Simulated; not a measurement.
# Cs6Ga: from a guess to a relaxed structure, part 2 of 4

Aim: relax a trial structure of Cs6Ga and see where it ends.

DFT PBE, scalar-relativistic, plane waves, PAW. Earlier steps stand in the parts before.

### Step 3. A loose first relaxation

input.yaml: that of step 2 with these lines changed.

```diff
@@ -26 +26,6 @@
   eigenvalues: true
+relax:
+  adjacent_minimum: "off"
+  f_tol: 0.04
+  max_steps: 70
+  cell: { stress_tol: 0.4 }
```

The run is started by

```console
$ dft run input.yaml --threads 1 --pin off --max-ram 2048MiB --backend cpu --events-out ev --progress --plain --runs-dir out
```

Log:

```text
Warning: RAYON_NUM_THREADS=1 ignored (pool sized by the plan → 1); use --threads N
Engine: dft, aarch64-unknown-linux-gnu
Pseudopotentials: kind: paw
Pseudopotential: Cs, paw, valence charge 9, recommended cutoff 420 eV (normal), Cs.paw
Pseudopotential: Ga, paw, valence charge 13, recommended cutoff 420 eV (normal), Ga.paw
Functional definition: PBE
  parameter kappa = 0.804
  parameter beta = 0.06672455060314922
  exchange = pbe_x(kappa = kappa, mu = beta*pi^2/3)
  correlation = pbe_c(beta = beta)
Crystal: 7 atoms, lattice volume = 338.588 Å³
Basis set: ecut = 420 eV, 6603 PW (Γ), exchange–correlation on 108×108×108 points (8 copies of the dense FFT grid, shifted against one another)
Bands: 41, of which v1, the nominal top of the filled ones, is band 34 counted from 1 (33 counted from 0)
Symmetry: 48 space group operations
Space group: Im-3m (ITA 229), of the structure as read, at distance tolerance 7.0e-5 Å
k-points: 8 of 64
Non-local potential: Cs, projectors of the file, l = 0: 3, l = 1: 2, l = 2: 2, l = 3: 2
Non-local potential: Ga, projectors of the file, l = 0: 2, l = 1: 2, l = 2: 3, l = 3: 1
PAW form: soft (Blöchl's): semilocal exchange-correlation on the pseudo side does not see the compensation charge
PAW one-centre angular grid: Cs, 194 points (default); XC on 64 Gauss nodes
PAW one-centre angular grid: Ga, 590 points (default); XC on 64 Gauss nodes
Initial density: superposition of atomic densities (neutral atoms: chi_scale 0, normalization atom), corrected by the library's trained network
Initial wavefunctions: pseudopotential atomic-orbital guess
Functional: x = pbe(κ = 0.804, μ = 0.2195149727645171), c = pbe(β = 0.06672455060314922)
SCF iter   1: F=—  HF=-37792.639277 eV  |F-HF|=—  |Δ(HF+E_count)|=         —  Δρ=2.70e-2  dr2=1.55e1  ethr=1.77e-3  ⟨swp⟩=12.4  Hψ=1803  notcnv=0
preconditioner: auto → Kerker (q_TF=auto, 2.083 Å⁻¹)  [metal: Δε(μ)=0.066 eV  Ē_g=10.611 eV  σ=0.100 eV  W_gap=0.34  n_scr=54 (ndim 8)  ℏωp=15.0 eV  f_vac=0.000  D(μ)=5.74/eV (n_scr^D=18)]
SCF iter   2: F=—  HF=-37790.241915 eV  |F-HF|=—  |Δ(HF+E_count)|=    2.40e0  Δρ=1.53e-2  dr2=4.67e0  ethr=1.77e-3  ⟨swp⟩=3.8  Hψ=766  notcnv=0  defer=5
preconditioner: auto → Resta (q_TF=auto, 2.083 Å⁻¹)  ε∞=3.0  [insulator: Δε(μ)=0.120 eV  Ē_g=9.438 eV  σ=0.100 eV  W_gap=0.58  n_scr=54 (ndim 8)  ℏωp=13.2 eV  f_vac=0.000  D(μ)=7.88/eV (n_scr^D=54)  ε∞_Penn≈3.0]
SCF iter   3: F=—  HF=-37789.692803 eV  |F-HF|=—  |Δ(HF+E_count)|=   5.49e-1  Δρ=1.34e-2  dr2=6.28e-1  ethr=1.77e-3  ⟨swp⟩=4.0  Hψ=751  notcnv=0  defer=6
SCF iter   4: F=—  HF=-37789.397557 eV  |F-HF|=—  |Δ(HF+E_count)|=   2.95e-1  Δρ=3.18e-3  dr2=9.86e-2  ethr=9.37e-4  ⟨swp⟩=2.8  Hψ=625  notcnv=0  defer=6
SCF iter   5: F=—  HF=-37789.400731 eV  |F-HF|=—  |Δ(HF+E_count)|=   3.17e-3  Δρ=2.34e-3  dr2=1.00e-1  ethr=1.47e-4  ⟨swp⟩=3.1  Hψ=590  notcnv=0  defer=6
SCF iter   6: F=—  HF=-37789.390009 eV  |F-HF|=—  |Δ(HF+E_count)|=   1.07e-2  Δρ=1.07e-3  dr2=2.34e-2  ethr=1.47e-4  ⟨swp⟩=1.2  Hψ=367  notcnv=0  defer=6
SCF iter   7: F=—  HF=-37789.387023 eV  |F-HF|=—  |Δ(HF+E_count)|=   2.99e-3  Δρ=1.23e-4  dr2=1.99e-4  ethr=3.49e-5  ⟨swp⟩=2.0  Hψ=373  notcnv=0  defer=6
SCF iter   8: F=—  HF=-37789.387055 eV  |F-HF|=—  |Δ(HF+E_count)|=   3.24e-5  Δρ=4.25e-5  dr2=2.82e-5  ethr=2.96e-7  ⟨swp⟩=2.6  Hψ=591  notcnv=0  defer=6
SCF iter   9: F=—  HF=-37789.386994 eV  |F-HF|=—  |Δ(HF+E_count)|=   6.11e-5  Δρ=1.08e-5  dr2=1.50e-6  ethr=4.22e-8  ⟨swp⟩=1.9  Hψ=344  notcnv=0  defer=6
SCF iter  10: F=-37789.386994 eV  HF=-37789.386994 eV  |F-HF|=1.01e-8  |Δ(HF+E_count)|=   1.39e-7  Δρ=1.47e-6  dr2=1.97e-8  ethr=1.49e-10  ⟨swp⟩=12.4  Hψ=2031  notcnv=0
SCF 1 converged in 10 iterations: F = -37789.386994 eV  dr2 = 1.97e-8
relax step   1: F+E_penalty+E_count = -37789.38699403 eV  Δ(F+E_penalty+E_count) = +0.000e0 eV  max|allowed force component| = 7.410e0 eV/Å  Δτ_max = 0.0000 Å  P = +17.285 GPa  Ω = 338.588 Å³  (10 SCF iters, dr2 threshold 1.00e-7 eV, accepted)
Crystal: 7 atoms, lattice volume = 358.598 Å³
Basis set: ecut = 420 eV, 6963 PW (Γ), exchange–correlation on 108×108×108 points (8 copies of the dense FFT grid, shifted against one another)
Initial density: handed on by an earlier stage of this run
Initial wavefunctions: those handed on with the density
iter 1 solved again at ethr=5.68e-4 eV; its pass at ethr=3.10e-3 eV (dr2=3.80e-1 eV) is discarded
SCF iter   1: F=—  HF=-37797.541955 eV  |F-HF|=—  |Δ(HF+E_count)|=         —  Δρ=6.83e-3  dr2=3.82e-1  ethr=5.68e-4  ⟨swp⟩=1.5  Hψ=1841  notcnv=0
preconditioner: auto → Kerker (q_TF=auto, 2.063 Å⁻¹)  [metal: Δε(μ)=0.073 eV  Ē_g=9.526 eV  σ=0.100 eV  W_gap=0.38  n_scr=54 (ndim 8)  ℏωp=13.2 eV  f_vac=0.000  D(μ)=12.64/eV (n_scr^D=86)]
SCF iter   2: F=—  HF=-37797.500370 eV  |F-HF|=—  |Δ(HF+E_count)|=   4.16e-2  Δρ=3.96e-3  dr2=8.80e-2  ethr=5.68e-4  ⟨swp⟩=2.0  Hψ=399  notcnv=0
SCF iter   3: F=—  HF=-37797.496376 eV  |F-HF|=—  |Δ(HF+E_count)|=   3.99e-3  Δρ=1.87e-3  dr2=2.56e-2  ethr=1.31e-4  ⟨swp⟩=2.6  Hψ=579  notcnv=0
SCF iter   4: F=—  HF=-37797.490867 eV  |F-HF|=—  |Δ(HF+E_count)|=   5.51e-3  Δρ=9.38e-4  dr2=9.33e-3  ethr=3.83e-5  ⟨swp⟩=2.0  Hψ=556  notcnv=0
SCF iter   5: F=—  HF=-37797.490366 eV  |F-HF|=—  |Δ(HF+E_count)|=   5.00e-4  Δρ=3.62e-4  dr2=1.53e-3  ethr=1.39e-5  ⟨swp⟩=2.2  Hψ=460  notcnv=0
SCF iter   6: F=—  HF=-37797.490576 eV  |F-HF|=—  |Δ(HF+E_count)|=   2.10e-4  Δρ=1.39e-4  dr2=1.05e-4  ethr=2.28e-6  ⟨swp⟩=2.1  Hψ=549  notcnv=0
SCF iter   7: F=—  HF=-37797.490538 eV  |F-HF|=—  |Δ(HF+E_count)|=   3.76e-5  Δρ=4.01e-5  dr2=1.37e-5  ethr=1.57e-7  ⟨swp⟩=2.0  Hψ=579  notcnv=0
SCF iter   8: F=—  HF=-37797.490544 eV  |F-HF|=—  |Δ(HF+E_count)|=   6.15e-6  Δρ=1.03e-5  dr2=1.29e-6  ethr=2.05e-8  ⟨swp⟩=2.8  Hψ=551  notcnv=0
SCF iter   9: F=-37797.490545 eV  HF=-37797.490545 eV  |F-HF|=2.49e-8  |Δ(HF+E_count)|=   4.22e-7  Δρ=2.45e-6  dr2=2.84e-8  ethr=1.04e-9  ⟨swp⟩=7.6  Hψ=1343  notcnv=0
SCF 2 converged in 9 iterations: F = -37797.490545 eV  dr2 = 2.84e-8
relax step   2: F+E_penalty+E_count = -37797.49054483 eV  Δ(F+E_penalty+E_count) = -8.104e0 eV  max|allowed force component| = 3.687e0 eV/Å  Δτ_max = 0.1950 Å  P = +11.178 GPa  Ω = 358.598 Å³  energy of the carried Pulay correction = -6.036e-4 eV  (9 SCF iters, dr2 threshold 7.00e-7 eV, accepted)
Crystal: 7 atoms, lattice volume = 412.421 Å³
Basis set: ecut = 420 eV, 8007 PW (Γ), exchange–correlation on 108×108×108 points (8 copies of the dense FFT grid, shifted against one another)
iter 1 solved again at ethr=4.32e-4 eV; its pass at ethr=3.10e-3 eV (dr2=2.89e-1 eV) is discarded
SCF iter   1: F=—  HF=-37802.256180 eV  |F-HF|=—  |Δ(HF+E_count)|=         —  Δρ=6.53e-3  dr2=2.89e-1  ethr=4.32e-4  ⟨swp⟩=1.0  Hψ=2023  notcnv=0
preconditioner: auto → Kerker (q_TF=auto, 2.015 Å⁻¹)  [metal: Δε(μ)=0.033 eV  Ē_g=9.454 eV  σ=0.100 eV  W_gap=0.18  n_scr=54 (ndim 8)  ℏωp=12.3 eV  f_vac=0.000  D(μ)=6.09/eV (n_scr^D=18)]
SCF iter   2: F=—  HF=-37802.211184 eV  |F-HF|=—  |Δ(HF+E_count)|=   4.50e-2  Δρ=3.12e-3  dr2=5.36e-2  ethr=4.32e-4  ⟨swp⟩=2.0  Hψ=369  notcnv=0
SCF iter   3: F=—  HF=-37802.204358 eV  |F-HF|=—  |Δ(HF+E_count)|=   6.83e-3  Δρ=9.13e-4  dr2=1.16e-2  ethr=8.00e-5  ⟨swp⟩=2.1  Hψ=540  notcnv=0
SCF iter   4: F=—  HF=-37802.206330 eV  |F-HF|=—  |Δ(HF+E_count)|=   1.97e-3  Δρ=1.05e-3  dr2=6.21e-3  ethr=1.73e-5  ⟨swp⟩=2.4  Hψ=546  notcnv=0
SCF iter   5: F=—  HF=-37802.203564 eV  |F-HF|=—  |Δ(HF+E_count)|=   2.77e-3  Δρ=2.08e-4  dr2=4.60e-4  ethr=9.26e-6  ⟨swp⟩=2.0  Hψ=545  notcnv=0
SCF iter   6: F=—  HF=-37802.203556 eV  |F-HF|=—  |Δ(HF+E_count)|=   7.56e-6  Δρ=1.08e-4  dr2=1.76e-4  ethr=6.87e-7  ⟨swp⟩=2.0  Hψ=602  notcnv=0
SCF iter   7: F=—  HF=-37802.203538 eV  |F-HF|=—  |Δ(HF+E_count)|=   1.81e-5  Δρ=3.96e-5  dr2=1.92e-5  ethr=2.63e-7  ⟨swp⟩=2.1  Hψ=533  notcnv=0
SCF iter   8: F=—  HF=-37802.203541 eV  |F-HF|=—  |Δ(HF+E_count)|=   2.55e-6  Δρ=1.55e-5  dr2=3.11e-6  ethr=2.86e-8  ⟨swp⟩=2.2  Hψ=562  notcnv=0
SCF iter   9: F=-37802.203542 eV  HF=-37802.203542 eV  |F-HF|=8.52e-8  |Δ(HF+E_count)|=   8.17e-7  Δρ=4.27e-6  dr2=1.61e-7  ethr=1.04e-9  ⟨swp⟩=8.8  Hψ=1551  notcnv=0
SCF 3 converged in 9 iterations: F = -37802.203542 eV  dr2 = 1.61e-7
relax step   3: F+E_penalty+E_count = -37802.20354161 eV  Δ(F+E_penalty+E_count) = -4.713e0 eV  max|allowed force component| = 1.484e0 eV/Å  Δτ_max = 0.1205 Å  P = +6.100 GPa  Ω = 412.421 Å³  energy of the carried Pulay correction = -2.068e-3 eV  (9 SCF iters, dr2 threshold 7.00e-7 eV, accepted)
[... from here on, the SCF cycles and remarks between the steps are left out ...]
relax step   4: F+E_penalty+E_count = -37804.33232735 eV  Δ(F+E_penalty+E_count) = -2.129e0 eV  max|allowed force component| = 5.006e-1 eV/Å  Δτ_max = 0.0658 Å  P = +3.396 GPa  Ω = 471.761 Å³  energy of the carried Pulay correction = -3.461e-3 eV  (9 SCF iters, dr2 threshold 7.00e-7 eV, accepted)
relax step   5: F+E_penalty+E_count = -37805.37153530 eV  Δ(F+E_penalty+E_count) = -1.039e0 eV  max|allowed force component| = 1.112e-1 eV/Å  Δτ_max = 0.0249 Å  P = +1.648 GPa  Ω = 536.152 Å³  energy of the carried Pulay correction = -4.764e-3 eV  (8 SCF iters, dr2 threshold 7.00e-7 eV, accepted)
relax step   6: F+E_penalty+E_count = -37805.78495896 eV  Δ(F+E_penalty+E_count) = -4.134e-1 eV  max|allowed force component| = 2.918e-2 eV/Å  Δτ_max = 0.0021 Å  P = +0.288 GPa  Ω = 606.282 Å³  energy of the carried Pulay correction = -5.988e-3 eV  (8 SCF iters, dr2 threshold 7.00e-7 eV, accepted)
relax step   7: F+E_penalty+E_count = -37806.09992556 eV  Δ(F+E_penalty+E_count) = -3.150e-1 eV  max|allowed force component| = 3.032e-2 eV/Å  Δτ_max = 0.0000 Å  P = +1.032 GPa  Ω = 606.282 Å³  stress off target by 1.03e0 GPa  SCF on the basis re-selected at this cell (its energy is not comparable with the rows above)  (11 SCF iters)
relax step   8: F+E_penalty+E_count = -37806.42155691 eV  Δ(F+E_penalty+E_count) = -3.216e-1 eV  max|allowed force component| = 6.189e-2 eV/Å  Δτ_max = 0.0200 Å  P = +0.535 GPa  Ω = 672.426 Å³  energy of the carried Pulay correction = -9.825e-4 eV  (8 SCF iters, dr2 threshold 7.00e-7 eV, accepted)
relax step   9: F+E_penalty+E_count = -37806.61617188 eV  Δ(F+E_penalty+E_count) = -1.946e-1 eV  max|allowed force component| = 1.183e-2 eV/Å  Δτ_max = 0.0547 Å  P = +0.193 GPa  Ω = 755.904 Å³  energy of the carried Pulay correction = -2.371e-3 eV  (9 SCF iters, dr2 threshold 7.00e-7 eV, accepted)
relax step  10: F+E_penalty+E_count = -37806.65431463 eV  Δ(F+E_penalty+E_count) = -3.814e-2 eV  max|allowed force component| = 9.183e-3 eV/Å  Δτ_max = 0.0290 Å  P = +0.032 GPa  Ω = 809.484 Å³  energy of the carried Pulay correction = -3.135e-3 eV  (10 SCF iters, accepted)
Basis set: ecut = 420 eV, 15707 PW (Γ), exchange–correlation on 144×144×144 points (8 copies of the dense FFT grid, shifted against one another)
iter 1 solved again at ethr=2.45e-6 eV; its pass at ethr=3.10e-3 eV (dr2=1.64e-3 eV) is discarded
SCF iter   1: F=—  HF=-37806.562870 eV  |F-HF|=—  |Δ(HF+E_count)|=         —  Δρ=6.38e-4  dr2=6.71e-3  ethr=2.45e-6  ⟨swp⟩=5.1  Hψ=2360  notcnv=0
eigensolver tolerance schedule calibrated: the retry pair's looser diagonalisation under-reported the residual by θ = 0.76 (0.24/decade); ethr = c·dr2/N_el runs at the constant in force after the calibration composes with the one it found (an armed cap, an earlier calibration), c = 1.7e-2
preconditioner: auto → Kerker (q_TF=auto, 1.801 Å⁻¹)  [metal: Δε(μ)=0.032 eV  Ē_g=1.221 eV  σ=0.100 eV  W_gap=0.18  n_scr=78 (ndim 8)  ℏωp=3.5 eV  f_vac=0.000  D(μ)=11.82/eV (n_scr^D=54)]
SCF iter   2: F=—  HF=-37806.646976 eV  |F-HF|=—  |Δ(HF+E_count)|=   8.41e-2  Δρ=3.51e-4  dr2=2.91e-3  ethr=1.69e-6  ⟨swp⟩=3.1  Hψ=583  notcnv=0
SCF iter   3: F=—  HF=-37806.654478 eV  |F-HF|=—  |Δ(HF+E_count)|=   7.50e-3  Δρ=2.53e-4  dr2=8.93e-4  ethr=7.31e-7  ⟨swp⟩=2.0  Hψ=552  notcnv=0
SCF iter   4: F=—  HF=-37806.664476 eV  |F-HF|=—  |Δ(HF+E_count)|=   1.00e-2  Δρ=7.85e-5  dr2=2.40e-5  ethr=2.25e-7  ⟨swp⟩=2.9  Hψ=574  notcnv=0
SCF iter   5: F=—  HF=-37806.664560 eV  |F-HF|=—  |Δ(HF+E_count)|=   8.39e-5  Δρ=2.89e-5  dr2=1.48e-5  ethr=6.04e-9  ⟨swp⟩=2.6  Hψ=637  notcnv=0
SCF iter   6: F=—  HF=-37806.664646 eV  |F-HF|=—  |Δ(HF+E_count)|=   8.59e-5  Δρ=1.60e-5  dr2=2.10e-5  ethr=3.73e-9  ⟨swp⟩=3.2  Hψ=595  notcnv=0
SCF iter   7: F=—  HF=-37806.664647 eV  |F-HF|=—  |Δ(HF+E_count)|=   1.28e-6  Δρ=1.30e-5  dr2=1.48e-5  ethr=3.73e-9  ⟨swp⟩=1.1  Hψ=331  notcnv=0
SCF iter   8: F=—  HF=-37806.664647 eV  |F-HF|=—  |Δ(HF+E_count)|=   5.44e-7  Δρ=9.37e-6  dr2=7.61e-6  ethr=3.73e-9  ⟨swp⟩=1.6  Hψ=341  notcnv=0
SCF iter   9: F=—  HF=-37806.664646 eV  |F-HF|=—  |Δ(HF+E_count)|=   4.18e-7  Δρ=3.76e-6  dr2=1.22e-6  ethr=1.91e-9  ⟨swp⟩=2.0  Hψ=357  notcnv=0
SCF iter  10: F=—  HF=-37806.664646 eV  |F-HF|=—  |Δ(HF+E_count)|=   9.07e-8  Δρ=3.56e-7  dr2=7.87e-9  ethr=3.06e-10  ⟨swp⟩=3.1  Hψ=568  notcnv=0
SCF iter  11: F=-37806.664646 eV  HF=-37806.664646 eV  |F-HF|=4.07e-10  |Δ(HF+E_count)|=  3.49e-10  Δρ=1.17e-7  dr2=1.13e-9  ethr=1.13e-12  ⟨swp⟩=10.4  Hψ=1292  notcnv=0
SCF 11 converged in 11 iterations: F = -37806.664646 eV  dr2 = 1.13e-9
relax step  11: F+E_penalty+E_count = -37806.66464630 eV  Δ(F+E_penalty+E_count) = -1.033e-2 eV  max|allowed force component| = 9.476e-3 eV/Å  Δτ_max = 0.0000 Å  P = +0.060 GPa  Ω = 809.484 Å³  stress off target by 6.03e-2 GPa  SCF on the basis re-selected at this cell (its energy is not comparable with the rows above)  (11 SCF iters)
basis re-selected at this cell: Δ(F+E_penalty+E_count) = -1.033e-2 eV, ΔP = +0.028 GPa vs the last step (what re-selecting the basis moved, of the pressure what is left beyond the Pulay correction that the steps carried, after the strain that the cell walked since its last selection, with what the two solves' SCF thresholds leave and, on support functions, any second-order correction that the steps lacked; it is no measure of the basis error at this ecutwfc). The dense FFT grid was sized anew with the basis: this SCF ran on 72×72×72 points, the steps before it on 64×64×64, so part of this shift can come from that change (see relax.cell in the input reference). This SCF's stress stands 6.03e-2 GPa from its target on what of the cell is left free (relax.cell.stress_tol is 4.00e-1 GPa) and its largest allowed force component is 9.48e-3 eV/Å (relax.f_tol is 4.00e-2 eV/Å): within both
SCF converged after 11 iterations
Free energy (F): -37806.664646 eV
Harris-Foulkes:  -37806.664646 eV  (|F-HF|=4.07e-10)
Internal energy: -37806.603613 eV  (E = F + TS)
E sigma→0 (E₀):  -37806.634130 eV
Entropy (-TS):   -0.061033 eV (-8.719 meV/atom)
Fermi energy:    1.690324 eV
--- Per-component energies (eV) ---
  E_band       = -702.619196
  E_kinetic    = 960.322280
  E_local      = -6212.302278  (includes V_loc(G=0)·N_el)
  E_nonlocal   = 602.176345
  E_hartree    = 2640.349015
  E_xc         = -1107.106006
  E_vxc        = -805.939080  (∫ρ·V_xc dr)
  E_paw        = -32384.375707  (= ΣΔE_a)
  E_vpaw       = -527.572769  (= ΣTr[D̂ρ^β])
  E_aug_tail   = -0.000120  (compensation charges beyond the density's cutoff)
  E_ewald      = -2305.667142
  E_smearing   = -0.061033  (= −TS)
  E_closure    = 0.000000  (closes the sum)
  Σ components = -37806.664646   (vs F -37806.664646, Δ=0.00e0)
--- Forces (eV/Å), atoms counted from 1 ---
  atom   1  Cs    -0.00000000    -0.00000000     0.00947602
  atom   2  Cs     0.00000000    -0.00000000    -0.00947602
  atom   3  Cs    -0.00947602    -0.00000000     0.00000000
  atom   4  Cs     0.00947602     0.00000000    -0.00000000
  atom   5  Cs    -0.00000000     0.00947602     0.00000000
  atom   6  Cs     0.00000000    -0.00947602     0.00000000
  atom   7  Ga    -0.00000000     0.00000000     0.00000000
  max |Σ_I F_I| component: 2.60e-18 eV/Å
--- Stress (GPa, compression-positive) ---
        0.060345      -0.000000      -0.000000
       -0.000000       0.060345       0.000000
        0.000000       0.000000       0.060345
  P = ⅓ Tr σ = 0.0603 GPa (0.603 kbar)
--- Band table (eV; the first three rows and the last of 8) ---
  k-point 0: bands = ["-21.9052", "-21.8974", "-21.8974", "-21.8864", "-21.8864", "-21.8864", "-12.8536", "-12.8536", "-12.8426", "-12.8426", "-12.8426", "-8.9363", "-8.7622", "-8.7622", "-8.7586", "-8.7586", "-8.7586", "-8.7544", "-8.7544", "-8.7544", "-8.7440", "-8.7440", "-8.7440", "-8.6827", "-8.6827", "-8.6827", "-8.5852", "-8.5852", "-8.5852", "-3.3779", "0.7257", "1.6800", "1.6800", "1.6800", "2.5707", "2.5707", "2.5707", "2.6466", "2.6466", "2.6466", "2.8017"]
  k-point 1: bands = ["-21.9037", "-21.8987", "-21.8981", "-21.8871", "-21.8864", "-21.8851", "-12.8535", "-12.8535", "-12.8426", "-12.8426", "-12.8426", "-8.9089", "-8.8093", "-8.7924", "-8.7701", "-8.7682", "-8.7613", "-8.7470", "-8.7410", "-8.7390", "-8.7276", "-8.7259", "-8.7250", "-8.6914", "-8.6882", "-8.6868", "-8.6072", "-8.5845", "-8.5635", "-3.3599", "0.8118", "1.5114", "1.5745", "1.6498", "2.2210", "2.4347", "2.5408", "2.6404", "2.6467", "2.8859", "2.9892"]
  k-point 2: bands = ["-21.9010", "-21.9000", "-21.8998", "-21.8879", "-21.8864", "-21.8839", "-12.8535", "-12.8535", "-12.8426", "-12.8426", "-12.8426", "-8.8584", "-8.8328", "-8.8324", "-8.7790", "-8.7751", "-8.7622", "-8.7403", "-8.7357", "-8.7336", "-8.7117", "-8.7108", "-8.7101", "-8.7081", "-8.6947", "-8.6941", "-8.6321", "-8.5837", "-8.5443", "-3.3418", "0.9373", "1.3802", "1.4002", "1.6192", "2.1551", "2.3777", "2.5105", "2.6478", "2.6657", "2.7856", "3.1169"]
  k-point 7: bands = ["-21.9048", "-21.8976", "-21.8976", "-21.8864", "-21.8864", "-21.8864", "-12.8536", "-12.8536", "-12.8426", "-12.8426", "-12.8426", "-8.9326", "-8.7698", "-8.7698", "-8.7698", "-8.7643", "-8.7643", "-8.7521", "-8.7521", "-8.7521", "-8.7321", "-8.7321", "-8.7321", "-8.6843", "-8.6843", "-8.6843", "-8.5866", "-8.5866", "-8.5866", "-3.3724", "1.5434", "1.5434", "1.5434", "1.5873", "1.5873", "2.1886", "2.1886", "2.1886", "2.7908", "2.8746", "3.7544"]
--- Relaxed structure (9 steps of the walk, 9 accepted, 2 SCFs on fresh bases) ---
  F+E_penalty+E_count = -37806.66464630 eV   max|allowed force component| = 9.476e-3 eV/Å   (the final SCF, on the basis selected at the relaxed cell)
  cell:  # Å, volume = 809.4838 Å³
    - [-5.871053868462372, 5.871053868462372, 5.871053868462372]
    - [5.871053868462372, -5.871053868462372, 5.871053868462372]
    - [5.871053868462372, 5.871053868462372, -5.871053868462372]
  atoms:
    - { symbol: Cs, position: [0.6914174926746919, 0.6914174926746919, -6.208513193593914e-19] }
    - { symbol: Cs, position: [0.3085825073253079, 0.3085825073253079, -6.208513193593908e-19] }
    - { symbol: Cs, position: [-1.6932308709801571e-18, 0.3085825073253079, 0.3085825073253079] }
    - { symbol: Cs, position: [-1.6932308709801571e-18, 0.6914174926746919, 0.6914174926746919] }
    - { symbol: Cs, position: [0.6914174926746919, -1.4110257258167974e-18, 0.6914174926746919] }
    - { symbol: Cs, position: [0.3085825073253079, -1.4110257258167978e-18, 0.3085825073253079] }
    - { symbol: Ga, position: [-1.6932308709801575e-18, -1.4110257258167974e-18, -6.208513193593904e-19] }
```

Wall time 3.6 min (1 thread of Arm Neoverse V1, shared host); peak memory 0.89 GiB.

Step by step:

```csv
step,E - E(step 1) (eV/cell),largest force component (eV/Å),pressure (GPa),volume (Å³)
1,0.0000,7.4104,17.29,338.59
2,-8.1036,3.6870,11.18,358.60
3,-12.8165,1.4836,6.10,412.42
4,-14.9453,0.5006,3.40,471.76
5,-15.9845,0.1112,1.65,536.15
6,-16.3980,0.0292,0.29,606.28
7,-16.7129,0.0303,1.03,606.28
8,-17.0346,0.0619,0.53,672.43
9,-17.2292,0.0118,0.19,755.90
10,-17.2673,0.0092,0.03,809.48
11,-17.2777,0.0095,0.06,809.48
```

Step 1 is the start. Steps 7, 11 each repeat the geometry before them on a plane-wave basis chosen anew, so the energy can jump there without any move.

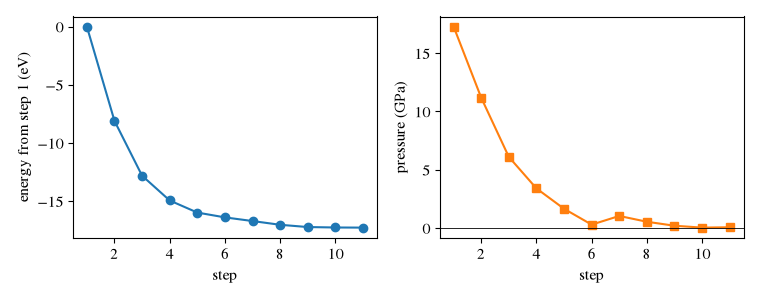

Energy and pressure along the relaxation.

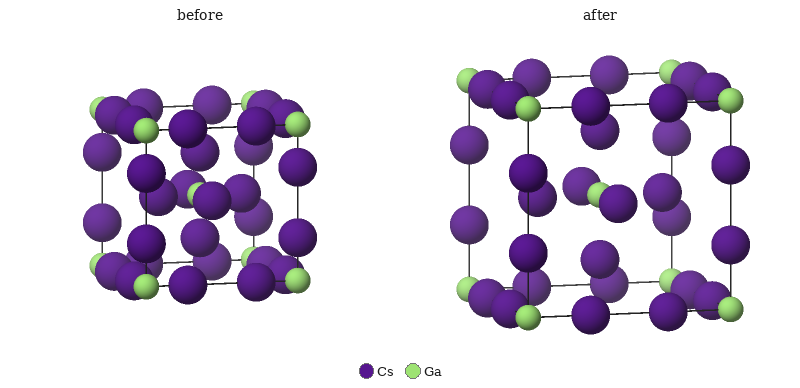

Before and after, at one scale.

Lengths and angles in the start's conventional setting:

|  | before | after | change |
| --- | --- | --- | --- |
| a (Å) | 8.781 | 11.742 | +33.7 % |
| b (Å) | 8.781 | 11.742 | +33.7 % |
| c (Å) | 8.781 | 11.742 | +33.7 % |
| volume (Å³/atom) | 48.37 | 115.64 | +139.1 % |
| shortest distance (Å) | 2.409 | 3.623 | +50.4 % |
| space group (0.01 Å) | Im-3m | Im-3m | same |

Forces and stress were held to the start's 48 operations: a distortion of lower symmetry was not tested.

(Continued in part 3 of 4.)
